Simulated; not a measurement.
# Be_Si in SiO2 (P3_121): charge-transition levels and formation energies, part 2 of 2

Aim: at which Fermi levels does Be_Si in SiO2 (P3_121) change its charge? The model is a cell of 72 host atoms with 1 Si taken out and 1 Be put in.

Place-levels on r2SCAN runs: charge-transition levels and formation energies with image-charge correction and potential alignment at the atomic sites; PAW set soft_1.

So far: Set-up; What was run first; Levels against the band edges, r2SCAN.

## Step 3: Levels against the band edges, r2SCAN (continued)

Levels between the charges placed, in eV above the valence top:

```csv
,gap (eV),(+1/0),(0/−1),(−1/−2)
r2SCAN,6.60,0.07,1.32,2.65
```

Corrections by state:

```csv
charge,moment (μB),image terms and alignment (eV),band filling (eV),ε used,"over the lowest of its charge, as the program ranks them, band filling apart (eV)"
+1,3.0,0.187,-,"principal values (4.64, 4.64, 4.86)",0.000
0,2.0,0.000,-,-,0.000
−1,1.0,0.551,-,"principal values (4.64, 4.64, 4.86)",0.000
−2,0.0,1.881,-,"principal values (4.64, 4.64, 4.86)",0.000
+1,1.0,0.190,-,"principal values (4.64, 4.64, 4.86)",0.103
0,0.0,0.000,-,-,0.588
```

The charged structures listed were also run neutral, and place-levels reads from each pair, by the potential or the spins, how wide the charge is by which they differ; that can be the carrier of either run.

```csv
charge,rms radius (Å),spread where it is widest against the cell (Å),wide from (Å),reading
+1,2.3,1.72,1.88,narrow
−1,2.3,1.26,1.48,narrow
−2,3.3,2.29,1.88,wide
```

The neutral runs of these pairs need not share the spin of the lowest neutral state, and very wide values only mean spread over the cell.

From the program's caveats on the states, each cut to its opening words:

- charge +1 (3 μB): its displacements don't fall off away from the defect: farther atoms stand 0.026 Å off the host's places
- charge +1 (3 μB), 0 (2 μB), −1 (1 μB), +1 (1 μB): flagged: stability check not made
- charge 0 (2 μB): its displacements don't fall off away from the defect: farther atoms stand 0.028 Å off the host's places
- charge −1 (1 μB): its displacements don't fall off away from the defect: farther atoms stand 0.025 Å off the host's places
- charge −2: it parts from the run at its places by a charge that spreads by about 2.3 Å along one vector (1.9 Å or more is wide), by its potential at epsilon [2.49, 2.49, [...]
- charge −2: its alignment with the host at atomic sites is doubtful: the mean over the far sites moves by -0.0966 eV from their farther parts to their nearer, more than [...]
- charge −2: its displacements don't fall off away from the defect: farther atoms stand 0.038 Å off the host's places
- charge +1 (1 μB): its displacements don't fall off away from the defect: farther atoms stand 0.021 Å off the host's places
- charge 0: its displacements don't fall off away from the defect: farther atoms stand 0.015 Å off the host's places

The host's formation energy from the elements is -3.018 eV per atom; it sets how far the chemical potentials can move.

Limit set by the element alone; other compounds of these elements are not counted. Chemical potentials from the elements' reference states: O 0.00 eV, Si -9.06 eV, Be 0.00 eV. Formation energy by charge state (O-rich; gap 6.60 eV):

```csv
charge,at valence top (eV),at conduction bottom (eV),correction included (eV)
+1,-2.33,4.27,0.19
0,-2.26,-2.26,0.00
−1,-0.94,-7.54,0.55
−2,1.71,-11.49,1.88
```

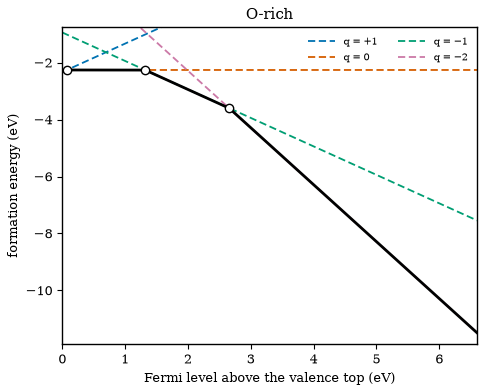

Formation energy against Fermi level; the thick line follows the lowest charge state and circles mark the transition levels.

Limit set by the element alone; other compounds of these elements are not counted. Chemical potentials from the elements' reference states: Si 0.00 eV, O -4.53 eV, Be 0.00 eV. Formation energy by charge state (Si-rich; gap 6.60 eV):

```csv
charge,at valence top (eV),at conduction bottom (eV),correction included (eV)
+1,6.72,13.33,0.19
0,6.80,6.80,0.00
−1,8.11,1.51,0.55
−2,10.77,-2.43,1.88
```

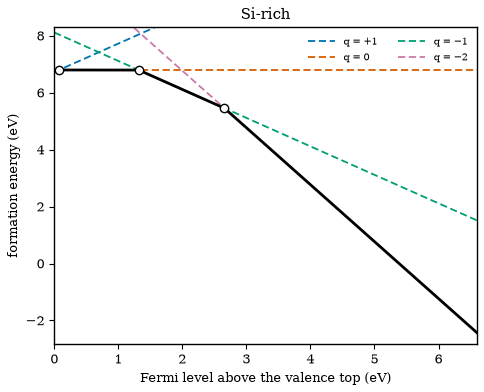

Formation energy against Fermi level; the thick line follows the lowest charge state and circles mark the transition levels.

Charge transition levels, in eV, zero at the valence-band top of the host:

```csv
,conduction bottom,valence top
Be_Si,6.60,0.00
```

```csv
,level,energy (eV)
Be_Si,(+1/0),0.07
Be_Si,(0/−1),1.32
Be_Si,(−1/−2),2.65
```

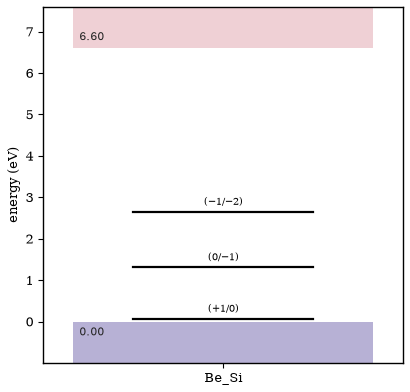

Charge transition levels. Shaded: valence and conduction bands.

## Step 4: The same at the relaxations' own k-points

The relaxations' own energies give the levels at their sampling, for comparison.

Input file levels.relax_mesh.yaml:

```yaml
host:
  run: host.relax.run
states: [qm2.relax.run, qm1_M1.relax.run, q0.relax.run, q0_M2.relax.run, qp1_M1.relax.run, qp1_M3.relax.run]
chemical_potentials:
  Si:
    energy: -639.06578
    dataset: <sha256 of the dataset>
  Be:
    energy: -93.340556
    dataset: "<sha256 of the dataset>"
```

Command:

```bash
$ dft place-levels levels.relax_mesh.yaml -- --threads 4 --pin off --max-ram 15073MiB
```

Output:

```text
(+1/0) 0.076 eV above the valence edge, 6.525 eV under the conduction edge
(0/-1) 1.318 eV above the valence edge, 5.284 eV under the conduction edge
(-1/-2) 2.653 eV above the valence edge, 3.948 eV under the conduction edge
formation energy of charge +1: +6.720 eV with the Fermi level at the valence edge
formation energy of charge 0: +6.797 eV with the Fermi level at the valence edge
formation energy of charge -1: +8.114 eV with the Fermi level at the valence edge
formation energy of charge -2: +10.768 eV with the Fermi level at the valence edge
  edges by r2scan, gap 6.602 eV; the host is sampled to repeats of 14.64 Å
[... the lines on each state left out ...]
```

Run time: 0.2 s. Hardware: 4 threads of Arm Neoverse V1, shared host.

Levels between neighbouring charges, in eV above the valence top:

```csv
,gap (eV),(+1/0),(0/−1),(−1/−2)
"one point at (¼, ¼, ¼)",6.60,0.08,1.32,2.65
a 2×2×2 shifted mesh,6.60,0.07,1.32,2.65
```

Going from one point at (¼, ¼, ¼) to a 2×2×2 shifted mesh moves the levels that carry no band-filling term by up to 0.00 eV and formation energies against the elements by up to 0.00 eV.

## Step 5: Outcome

```
gap of the host                                                          : 6.60 eV (r2SCAN)
level (plus 1/0)                                                         : 0.07 eV above the valence top
level (0/minus 1)                                                        : 1.32 eV above the valence top
level (minus 1/minus 2)                                                  : 2.65 eV above the valence top
lowest of the charges placed, just above the valence top (0.02 eV)       : +1
lowest of the charges placed, just below the conduction bottom (0.02 eV) : −2
lowest formation energy at mid-gap of the charges run, O-rich            : -4.89 eV
lowest formation energy at mid-gap of the charges run, Si-rich           : 4.17 eV
```

**Reading.** Of the charges placed (−2, −1, 0 and +1), the lowest changes at 0.07 eV (+1/0), 1.32 eV (0/−1) and 2.65 eV (−1/−2) above the valence top, in a gap of 6.60 eV. (+1/0) lies nearer to a band edge than the share of the finite-size correction in it (0.19 eV), and that correction holds for a localised charge alone. (+1/0) lies 0.07 eV from a band edge, less than the doubt on such levels. Charges above +1 and below −2 were not placed, so these runs say nothing of levels that involve them. States placed: +1 at 3 μB and 1 μB; 0 at 2 μB and 0 μB; −1 at 1 μB; −2 at 0 μB. Other spin states or structures, where not listed, weren't placed. Corrections reach 1.9 eV, so the cell is small for these charges and their levels are rough. Be is taken at its element; compounds, which aren't counted here, bound the chemical potentials and would shift these formation energies. The lowest formation energy (O-rich) is negative across the gap, so the defect would form by itself: these chemical potentials lie beyond what competing compounds allow, or the host is unstable against it. Going from one point at (¼, ¼, ¼) to a 2×2×2 shifted mesh moves the levels that carry no band-filling term by up to 0.00 eV and formation energies against the elements by up to 0.00 eV. The program doubts the alignment of potentials for at least one state, a sign that the cell is small. Limits: r2SCAN makes the gap too small and tends to spread out bound carriers; where a gas molecule sets a chemical potential or the host's formation energy, its binding is uncorrected.

[Logs are printed without paths, hosts, clocks, repeated set-up lines and the standing remarks that a program may print on its own settings, such as how far it seeks lower states.]

[Hosts, paths, dates, database ids (printed as entryN), source tags and the programs' standing remarks are cut or masked in the printed files.]

[Where a table of states has a column of steps, it counts the stored structures, which are thinned; the runs took as many ionic steps or more.]

[A defect's name tells the site on which it was built; relaxed atoms can leave that site.]

[For some hosts the program warned that the k-mesh of the response run may be too coarse for force constants and the static dielectric constant; such warnings are not shown here.]
